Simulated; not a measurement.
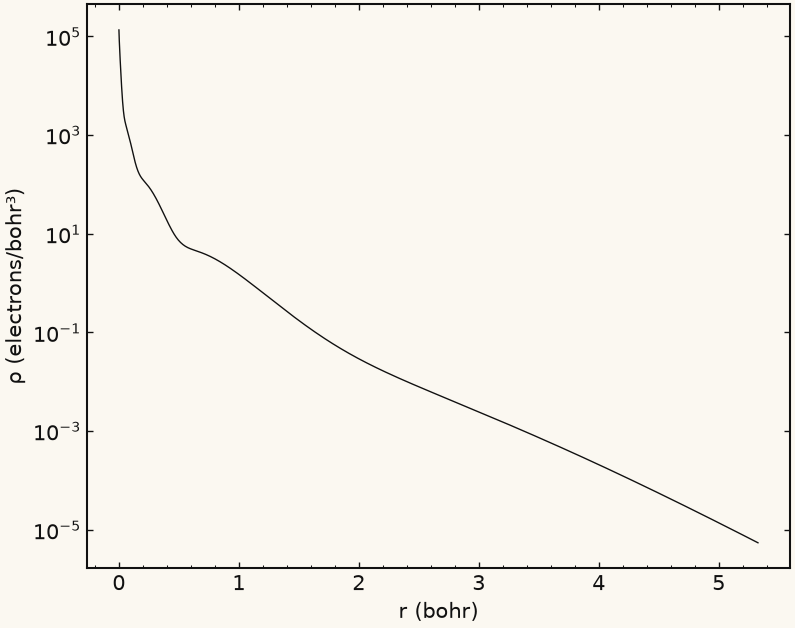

Sb⁴⁺ (Z = 51, 47 electrons) in the configuration [Kr] 4d10 5p1 (high spin). Level of theory: scalar-relativistic Kohn-Sham, PBE, spin-polarised, spherical densities, finite nucleus. Computed with the in-house radial solver.

The plot shows the electron density ρ(r) on a logarithmic scale.

Question: Read the plot.

Answer: The density falls from 130000 electrons/bohr³ at the inner end (r = 0.00098 bohr) to 0.001 at r = 3.38 bohr, a common measure of the size of an atom or ion. The highest occupied orbital, 5p up (⟨r⟩ = 2.22 bohr, −40.2 eV), is also the most diffuse and sets the fall-off far out: over the last part drawn ln ρ falls by 2.8 per bohr, against 2√(−2ε) = 3.4 for the pure exponential. The steps in the slope mark the shells; the radial density has its minima at 0.039, 0.17 and 0.55 bohr.

The run behind this needed 0.24 s on one thread (processor not recorded).
